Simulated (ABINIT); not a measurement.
Two runs on CdS (Hawleyite).

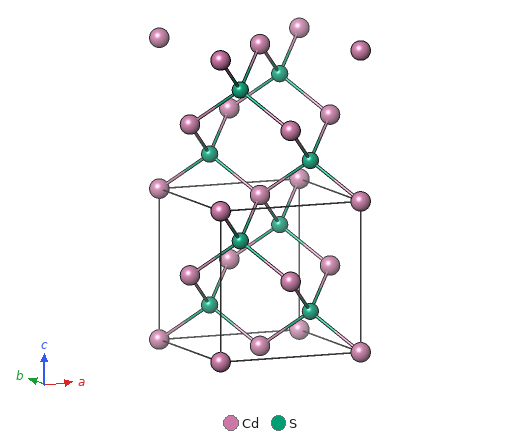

The structure (cadmium pink, sulfur teal). Bonds to atoms that aren't drawn are left out. 1×1×2 conventional cells are drawn. Some periodic images of atoms are drawn too.

```xyz
2
Lattice="0.0000 2.9165 2.9165 2.9165 0.0000 2.9165 2.9165 2.9165 0.0000" Properties=species:S:1:pos:R:3 pbc="T T T"
Cd    0.0000    0.0000    0.0000
S     1.4582    1.4583    1.4582
```

The cell and positions come from the Crystallography Open Database and are kept as given unless a step says otherwise.

The first (ABINIT, G0W0 on PBE, norm-conserving files, 4×4×4 mesh, 142 bands, screening to 163.3 eV, Godby-Needs plasmon pole) moved the gap on the mesh from 1.14 eV to 2.10 eV.

Q: What gap does the second give (ABINIT, evGW0 on PBE, norm-conserving files, 4×4×4 mesh, 142 bands, screening to 163.3 eV, Godby-Needs plasmon pole, carried to self-consistency)?

2.25 eV, that is +0.16 eV from the first. Updating the levels in G widens the gap a little.

The 4×4×4 mesh is coarse for this cell, which bears on the long-range parts of exchange and screening.

The many-body steps are scalar-relativistic: spin-orbit coupling is not in them.

Measured cost of this study's runs, whether or not they are used above (ABINIT, PBE, CdS, 2 atoms, cutoff 47 Ha), all on 8 MPI ranks of AMD EPYC 9R45 (Zen 5), shared host:

| run | k-mesh | bands | screening cutoff | frequencies | runs | wall time |
| --- | --- | --- | --- | --- | --- | --- |
| SCF | 6×6×6 | – | – | – | 1 | 5.7 s |
| states at fixed density | 4×4×4 | 150 | – | – | 1 | 35 s |
| screening | 4×4×4 | 142 | 6 Ha | plasmon pole | 1 | 14 s |
| G0W0 self-energy | 4×4×4 | 142 | 6 Ha | plasmon pole | 1 | 4.1 s |
| evGW0 self-energy, one cycle | 4×4×4 | 142 | 6 Ha | plasmon pole | 4 | 1.7 min each |

Each time is that of one step. Some steps read the files of earlier runs, which need not all be listed here.

[Paths, hosts, dates, memory and timing lines, banners, echoed tables and standing remarks are left out of the program output.]

[Logs are printed without paths, hosts, clocks, repeated set-up lines and the standing remarks that a program may print on its own settings, such as how far it seeks lower states.]

[Runs of the session that timed out or met a known fault of the program may be left out.]

[Hosts, paths, dates, database ids (printed as entryN), source tags and the programs' standing remarks are cut or masked in the printed files.]

[G0W0 gaps are taken among the corrected bands and points alone; a level outside them can change the order at an edge.]

[Where the unnamed code stands beside ABINIT at settings called matched, ABINIT's density can come from a denser mesh and the files from another edition; pairs whose starting gaps differed by over 0.03 eV were left out, so agreement reads better than it is.]
